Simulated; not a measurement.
**Magnetic state of CeIn5Rh from several starts**

Does CeIn5Rh prefer parallel or opposed moments?

Calculated with an electronic-structure code; PBE with U = 6 eV on Ce f; plane-wave spin-polarised DFT, collinear, default PAW files, self-consistent single point.

In doubt: a part-filled 4f shell, where there is one, can sit in one of many states, so energies may not be the lowest and differences between runs may mislead.

## (1) The starting structure

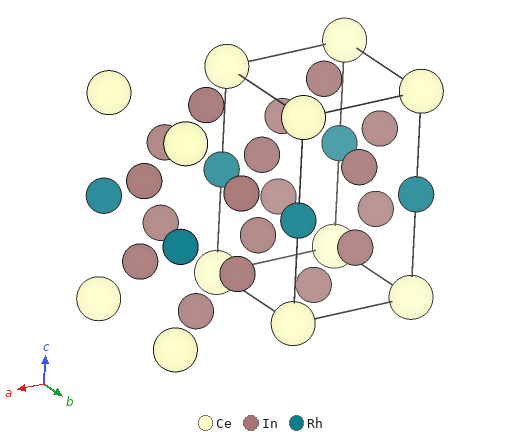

The cell as given, from a free direction (cerium light yellow, indium brown, rhodium blue). 2×1×1 cells are drawn. Some periodic images of atoms are drawn too.

## (2) Start 1: ferro +

The first start has every moment pointing the same way.

Input file input.yaml:

```yaml
crystal:
  lattice:
    - [4.69550091, 0.0, 0.0]
    - [0.0, 4.69550091, 0.0]
    - [0.0, 0.0, 7.5362368]
  atoms:
    - { symbol: Ce, position: [0.0, 0.0, 0.0], spin: 1.0 }
    - { symbol: In, position: [0.5, 0.5, 0.0] }
    - { symbol: In, position: [0.5, 0.0, 0.69518255] }
    - { symbol: In, position: [0.0, 0.5, 0.30481745] }
    - { symbol: In, position: [0.5, 0.0, 0.30481745] }
    - { symbol: In, position: [0.0, 0.5, 0.69518255] }
    - { symbol: Rh, position: [0.0, 0.0, 0.5] }
magnetization:
  spin_polarized: true
kpoints:
  mp_grid: { grid: [8, 8, 6] }
hamiltonian:
  xc: pbe
  hubbard: { sites: [{ species: Ce, l: f, u_eff: 6.0 }] }
scf:
  occupations: { method: fermi_dirac, width: 0.15 }
checkpoint:
  write: ground.run
  compress: false
  write_wavefunctions: false
  write_every: 100000
output:
  write_density: true
  write_potential: true
  elf: true
  volumetric_format: npy
```

Run with:

```
dft run input.yaml --threads 4 --pin off --max-ram 8192MiB --backend cpu --events-out ev --progress --plain --runs-dir out
```

Numbers of over 12 decimals in the logs are rounded to 6 here.

The log of the run:

```text
Ce: projections on atomic orbitals take those of the free atom [Kr 4d10] 4f1 5s2 5p6 5d1 6s2, of charge +0.00 (hamiltonian.pseudopotentials.projection_atoms); the dataset's partial waves leave at most 1.4e-5 of an orbital's norm unspanned inside its sphere
In: projections on atomic orbitals take those of the free atom [Kr] 4d10 5s2 5p1, of charge +0.00 (hamiltonian.pseudopotentials.projection_atoms); the dataset's partial waves leave at most 3.8e-6 of an orbital's norm unspanned inside its sphere
Rh: projections on atomic orbitals take those of the free atom [Ar 3d10] 4s2 4p6 4d8 5s1, of charge +0.00 (hamiltonian.pseudopotentials.projection_atoms); the dataset's partial waves leave at most 8.9e-6 of an orbital's norm unspanned inside its sphere
band count auto-derived: 58 (N_el = 94.0; filled up to band 47; 57 by the electrons, moments and atoms)
Engine: dft, aarch64-unknown-linux-gnu
Pseudopotentials: kind: paw
Pseudopotential: Ce, paw, valence charge 12, recommended cutoff 420 eV (normal), Ce.paw
Pseudopotential: In, paw, valence charge 13, recommended cutoff 420 eV (normal), In.paw
Pseudopotential: Rh, paw, valence charge 17, recommended cutoff 420 eV (normal), Rh.paw
Functional definition: PBE
  parameter kappa = 0.804
  parameter beta = 0.066725
  exchange = pbe_x(kappa = kappa, mu = beta*pi^2/3)
  correlation = pbe_c(beta = beta)
Crystal: 7 atoms, lattice volume = 166.157 Å³
Basis set: ecut = 420 eV, 3249 PW (Γ)
Bands: 65, of which v1, the nominal top of the filled ones, is band 47 counted from 1 (46 counted from 0)
Symmetry: 16 space group operations
Space group: P4/mmm (ITA 123), of the structure as read, at distance tolerance 5.5e-5 Å
Magnetic group: BNS 123.339 (UNI 999), of the structure as read, at distance tolerance 5.5e-5 Å
k-points: 60 of 384
Non-local potential: Ce, projectors of the file, l = 0: 3, l = 1: 2, l = 2: 2, l = 3: 3
Non-local potential: In, projectors of the file, l = 0: 2, l = 1: 2, l = 2: 2, l = 3: 2
Non-local potential: Rh, projectors of the file, l = 0: 3, l = 1: 2, l = 2: 2, l = 3: 1
PAW form: soft (Blöchl's): semilocal exchange-correlation on the pseudo side does not see the compensation charge
PAW one-centre angular grid: Ce, 590 points (default); XC on 64 Gauss nodes
PAW one-centre angular grid: In, 590 points (default); XC on 64 Gauss nodes
PAW one-centre angular grid: Rh, 590 points (default); XC on 64 Gauss nodes
Initial density: superposition of atomic densities (chi_scale 0.1, normalization cell, long waves kept (reshape's long-wave potential 0.11 eV rms))
Initial wavefunctions: pseudopotential atomic-orbital guess
Functional: x = pbe(κ = 0.804, μ = 0.219515), c = pbe(β = 0.066725)
SCF iter   1: F=—  HF=-40981.641925 eV  |F-HF|=—  |Δ(HF+E_count)|=         —  Δρ=1.11e-1 (↑1.03e-1 ↓1.11e-1)  dr2=2.27e2  dr2_m=5.34e-1  M=1.053 μB ∫|m|=1.182 μB  β_m=0.30  ethr=3.10e-3  ⟨swp⟩=6.4  Hψ=29720  notcnv=0  defer=42
preconditioner: auto → Kerker (q_TF=auto, 2.481 Å⁻¹)  [metal: Δε(μ)=0.003 eV  Ē_g=13.574 eV  σ=0.150 eV  W_gap=0.01  n_scr=36 (ndim 8)  ℏωp=26.4 eV  f_vac=0.001  D(μ)=5.77/eV (n_scr^D=38)]
spin=Collinear: Kerker preconditioning applied to the charge; magnetization (m = ρ↑ − ρ↓) channel mixes plain (no charge-response kernel on spin).
SCF iter   2: F=—  HF=-40972.357839 eV  |F-HF|=—  |Δ(HF+E_count)|=    9.28e0  Δρ=4.50e-2 (↑3.31e-2 ↓4.50e-2)  dr2=1.21e1  dr2_m=2.64e-1  M=1.003 μB ∫|m|=1.064 μB  β_m=0.27  ethr=3.10e-3  ⟨swp⟩=3.1  Hψ=18520  notcnv=0
SCF iter   3: F=—  HF=-40971.139374 eV  |F-HF|=—  |Δ(HF+E_count)|=    1.22e0  Δρ=2.98e-2 (↑1.77e-2 ↓2.98e-2)  dr2=4.52e0  dr2_m=1.68e-1  M=1.001 μB ∫|m|=1.071 μB  β_m=0.64  ethr=3.10e-3  ⟨swp⟩=2.5  Hψ=12460  notcnv=0
SCF iter   4: F=—  HF=-40970.604429 eV  |F-HF|=—  |Δ(HF+E_count)|=   5.35e-1  Δρ=1.38e-2 (↑1.38e-2 ↓1.38e-2)  dr2=4.22e0  dr2_m=3.46e-3  M=0.994 μB ∫|m|=1.087 μB  β_m=0.82  ethr=3.10e-3  ⟨swp⟩=3.4  Hψ=17806  notcnv=0  defer=1
SCF iter   5: F=—  HF=-40970.261959 eV  |F-HF|=—  |Δ(HF+E_count)|=   3.42e-1  Δρ=4.35e-3 (↑4.21e-3 ↓4.35e-3)  dr2=7.16e-1  dr2_m=2.90e-4  M=0.993 μB ∫|m|=1.080 μB  β_m=0.91  ethr=3.10e-3  ⟨swp⟩=2.1  Hψ=10152  notcnv=0  defer=1
SCF iter   6: F=—  HF=-40970.214883 eV  |F-HF|=—  |Δ(HF+E_count)|=   4.71e-2  Δρ=4.53e-3 (↑4.53e-3 ↓4.49e-3)  dr2=4.11e-1  dr2_m=8.44e-5  M=0.995 μB ∫|m|=1.072 μB  β_m=0.90  ethr=7.62e-4  ⟨swp⟩=2.0  Hψ=8875  notcnv=0
SCF iter   7: F=—  HF=-40970.187174 eV  |F-HF|=—  |Δ(HF+E_count)|=   2.77e-2  Δρ=1.46e-3 (↑1.46e-3 ↓1.41e-3)  dr2=6.12e-2  dr2_m=7.95e-6  M=1.001 μB ∫|m|=1.071 μB  β_m=0.90  ethr=4.37e-4  ⟨swp⟩=1.5  Hψ=8582  notcnv=0
SCF iter   8: F=—  HF=-40970.188042 eV  |F-HF|=—  |Δ(HF+E_count)|=   8.68e-4  Δρ=6.92e-4 (↑6.92e-4 ↓6.41e-4)  dr2=1.17e-2  dr2_m=2.95e-6  M=1.011 μB ∫|m|=1.071 μB  β_m=0.95  ethr=6.51e-5  ⟨swp⟩=1.2  Hψ=8444  notcnv=0
SCF iter   9: F=—  HF=-40970.188267 eV  |F-HF|=—  |Δ(HF+E_count)|=   2.25e-4  Δρ=1.85e-4 (↑1.85e-4 ↓1.65e-4)  dr2=7.19e-4  dr2_m=4.41e-7  M=1.017 μB ∫|m|=1.073 μB  β_m=0.98  ethr=1.24e-5  ⟨swp⟩=2.0  Hψ=10046  notcnv=0
SCF iter  10: F=—  HF=-40970.188623 eV  |F-HF|=—  |Δ(HF+E_count)|=   3.56e-4  Δρ=5.28e-5 (↑5.28e-5 ↓4.35e-5)  dr2=5.03e-5  dr2_m=3.28e-7  M=1.021 μB ∫|m|=1.075 μB  β_m=0.99  ethr=7.64e-7  ⟨swp⟩=2.0  Hψ=11410  notcnv=0
Initial density: handed on by an earlier stage of this run
SCF iter   1: F=—  HF=-40970.206031 eV  |F-HF|=—  |Δ(HF+E_count)|=         —  Δρ=1.02e-2 (↑1.02e-2 ↓4.36e-4)  dr2=3.46e-2  dr2_m=4.30e-2  M=1.009 μB ∫|m|=1.098 μB  ethr=1.06e-6  ⟨swp⟩=8.5  Hψ=43391  notcnv=0  defer=81
iteration 1: the SCF starts in the orbital order of the open f shells that the search before it chose, by its bands or by converging an SCF in each of two, with that order's moments; the next order that was found lies 2 meV higher
preconditioner: auto → Kerker (q_TF=auto, 2.481 Å⁻¹)  [metal: Δε(μ)=0.020 eV  Ē_g=13.736 eV  σ=0.150 eV  W_gap=0.03  n_scr=36 (ndim 8)  ℏωp=26.4 eV  f_vac=0.011  D(μ)=2.31/eV (n_scr^D=14)]
spin=Collinear: Kerker preconditioning applied to the charge; magnetization (m = ρ↑ − ρ↓) channel mixes plain (no charge-response kernel on spin).
SCF iter   2: F=—  HF=-40970.211851 eV  |F-HF|=—  |Δ(HF+E_count)|=         —  Δρ=7.46e-4 (↑5.01e-4 ↓7.46e-4)  dr2=2.94e-3  dr2_m=1.68e-4  M=1.012 μB ∫|m|=1.110 μB  β_m=0.30  ethr=1.06e-6  ⟨swp⟩=3.7  Hψ=22679  notcnv=0
Mixer restart at iter 2: flushing history
SCF iter   3: F=—  HF=-40970.211636 eV  |F-HF|=—  |Δ(HF+E_count)|=   2.14e-4  Δρ=4.57e-4 (↑2.17e-4 ↓4.57e-4)  dr2=3.95e-4  dr2_m=9.35e-5  M=1.012 μB ∫|m|=1.111 μB  β_m=0.37  ethr=1.06e-6  ⟨swp⟩=2.0  Hψ=8876  notcnv=0
SCF iter   4: F=—  HF=-40970.211669 eV  |F-HF|=—  |Δ(HF+E_count)|=   3.26e-5  Δρ=2.79e-4 (↑1.15e-4 ↓2.79e-4)  dr2=1.34e-4  dr2_m=3.55e-5  M=1.012 μB ∫|m|=1.112 μB  β_m=0.56  ethr=4.21e-7  ⟨swp⟩=2.0  Hψ=11341  notcnv=0
SCF iter   5: F=—  HF=-40970.211702 eV  |F-HF|=—  |Δ(HF+E_count)|=   3.32e-5  Δρ=4.12e-5 (↑2.62e-5 ↓4.12e-5)  dr2=5.55e-6  dr2_m=8.12e-7  M=1.012 μB ∫|m|=1.113 μB  β_m=0.77  ethr=1.43e-7  ⟨swp⟩=2.0  Hψ=13110  notcnv=0
SCF iter   6: F=—  HF=-40970.211704 eV  |F-HF|=—  |Δ(HF+E_count)|=   1.35e-6  Δρ=9.19e-6 (↑7.95e-6 ↓9.19e-6)  dr2=8.68e-7  dr2_m=6.89e-9  M=1.012 μB ∫|m|=1.114 μB  β_m=0.89  ethr=5.91e-9  ⟨swp⟩=2.0  Hψ=13446  notcnv=0
SCF iter   7: F=-40970.211704 eV  HF=-40970.211704 eV  |F-HF|=1.31e-8  |Δ(HF+E_count)|=   4.38e-8  Δρ=1.98e-6 (↑1.91e-6 ↓1.98e-6)  dr2=5.62e-8  dr2_m=4.96e-10  M=1.012 μB ∫|m|=1.114 μB  ethr=1.06e-10  ⟨swp⟩=3.4  Hψ=25438  notcnv=0
SCF 1 converged in 7 iterations: F = -40970.211704 eV  dr2 = 5.62e-8
  greatest PAW one-centre occupation: 1.000 electrons in one spin orbital (limit 2), on the Rh atom at site 6 (counted from 0), in its partial waves of l = 0
SCF converged after 17 iterations (10 of them in the search for the orbital order of the open f shells)
Magnetization: 1.0120 μB (47.5060 up, 46.4940 down)
Absolute magnetization: 1.0962 μB (∫|ρ↑−ρ↓|, with the PAW one-centre terms)
Spin contamination: 0.1707 ħ² per cell (⟨S²⟩ above its minimum at these occupations)
Per-site moments (μB) at R_I (Å): [(0.999214, 1.354920), (-0.00316363, 1.354920), (-0.00265754, 1.142826), (-0.00265754, 1.142826), (-0.00265754, 1.142826), (-0.00265754, 1.142826), (-0.00812302, 1.142826)]
Free energy (F): -40970.211704 eV
Harris-Foulkes:  -40970.211704 eV  (|F-HF|=1.31e-8)
Internal energy: -40970.026786 eV  (E = F + TS)
E sigma→0 (E₀):  -40970.119245 eV
Entropy (-TS):   -0.184917 eV (-26.417 meV/atom)
Fermi energy:    12.611545 eV
--- Per-component energies (eV) ---
  E_band       = -240.731218
  E_kinetic    = 2161.800211
  E_local      = -8342.332604  (includes V_loc(G=0)·N_el)
  E_nonlocal   = 2148.720936
  E_hartree    = 3284.447950
  E_xc         = -1525.315280
  E_vxc        = -1027.643792  (∫ρ·V_xc dr)
  E_hubbard    = 0.199924  (on-site DFT+U / exact-exchange correction)
  E_vhub       = -2.715483  (the Hubbard potential's part of the band-sum identity)
  E_paw        = -29837.291609  (= ΣΔE_a)
  E_vpaw       = -1747.447975  (= ΣTr[D̂ρ^β])
  E_aug_tail   = 0.000995  (compensation charges beyond the density's cutoff)
  E_ewald      = -8860.257310
  E_smearing   = -0.184917  (= −TS)
  E_closure    = -0.000000  (closes the sum)
  Σ components = -40970.211704   (vs F -40970.211704, Δ=0.00e0)
--- Band table (eV; the first three rows and the last of 120) ---
  k-point 0 ↑: bands = [... 43 lower, 11.0962, 11.0962, 12.1179, 13.1062, 13.1062, 13.9423, 14.0609, 14.3051, ... 14 higher]
  k-point 1 ↑: bands = [... 43 lower, 11.0396, 11.0396, 12.3648, 12.8636, 13.0225, 13.0225, 14.4239, 14.5383, ... 14 higher]
  k-point 2 ↑: bands = [... 43 lower, 10.9143, 10.9143, 11.8669, 12.7411, 12.9226, 12.9226, 14.5370, 14.8459, ... 14 higher]
  k-point 59 ↓: bands = [... 43 lower, 10.9728, 10.9728, 11.4082, 11.7308, 11.7308, 13.3494, 14.9532, 14.9532, ... 14 higher]
Occupation matrices written to <dir>
```

Elapsed: 63 s, on 4 threads of Arm Neoverse V2, shared host; peak memory 1.4 GiB.

Site moment by atom:

| atom | site moment (μB) |
| --- | --- |
| Ce1 | 0.999 |
| In2 | -0.003 |
| In3 | -0.003 |
| In4 | -0.003 |
| In5 | -0.003 |
| In6 | -0.003 |
| Rh7 | -0.008 |

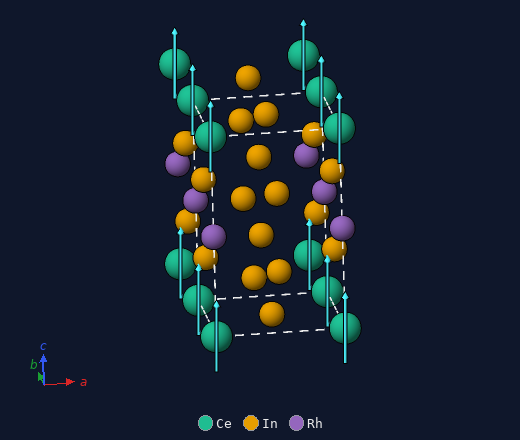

Site moment as arrows, the longest 0.999 μB. Up and down stand for the sign. Arrows give size and sign along the axis of quantisation, drawn up and down the page. 1×2×1 cells are drawn. Some periodic images of atoms are drawn too.

The run ends ferromagnetic, with moments up to 0.999 μB.

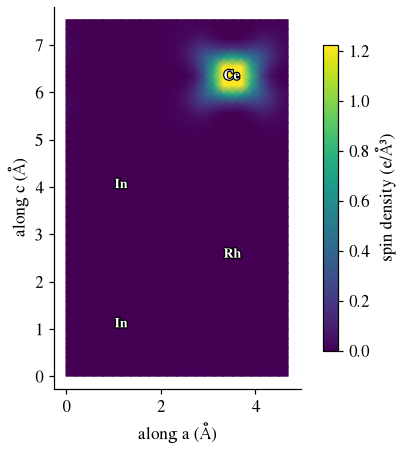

Spin density in the ac plane at fractional y = 0.000, with atoms of Ce and In and Rh within 0.2 Å of it. The map starts off the cell's origin, so that atoms lie inside it.

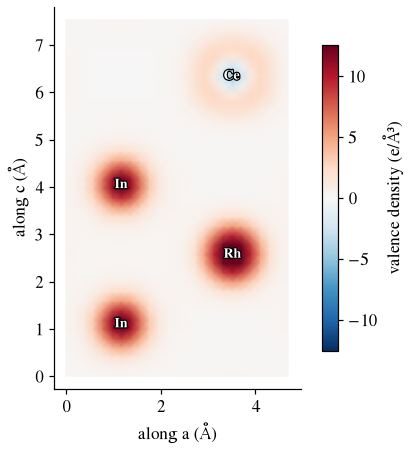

Valence density in the ac plane at fractional y = 0.000, with atoms of Ce and In and Rh within 0.2 Å of it. It is the smooth field of the valence electrons, not physical close to the nuclei. The map starts off the cell's origin, so that atoms lie inside it.

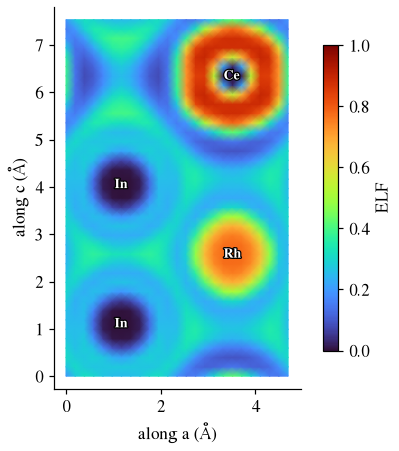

ELF in the ac plane at fractional y = 0.000, with atoms of Ce and In and Rh within 0.2 Å of it. It is the smooth field of the valence electrons, not physical close to the nuclei. The map starts off the cell's origin, so that atoms lie inside it.

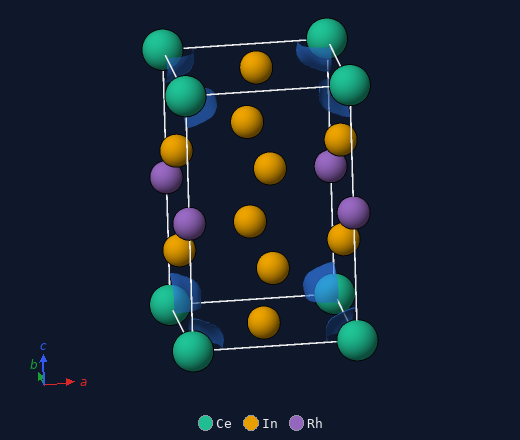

Surface of ELF = 0.82.

[end of part 1 of 2]

[Logs and program files are shortened in this print: banners, set-up blocks, solver, clock and traceback lines can be left out without a mark of their own.]

[Logs are printed without paths, hosts, clocks, repeated set-up lines and the standing remarks that a program may print on its own settings, such as how far it seeks lower states.]

[Hosts, paths, dates, database ids (printed as entryN), source tags and the programs' standing remarks are cut or masked in the printed files.]

[Where a cell is said to come from a database of computed structures, the database is the Materials Project.]
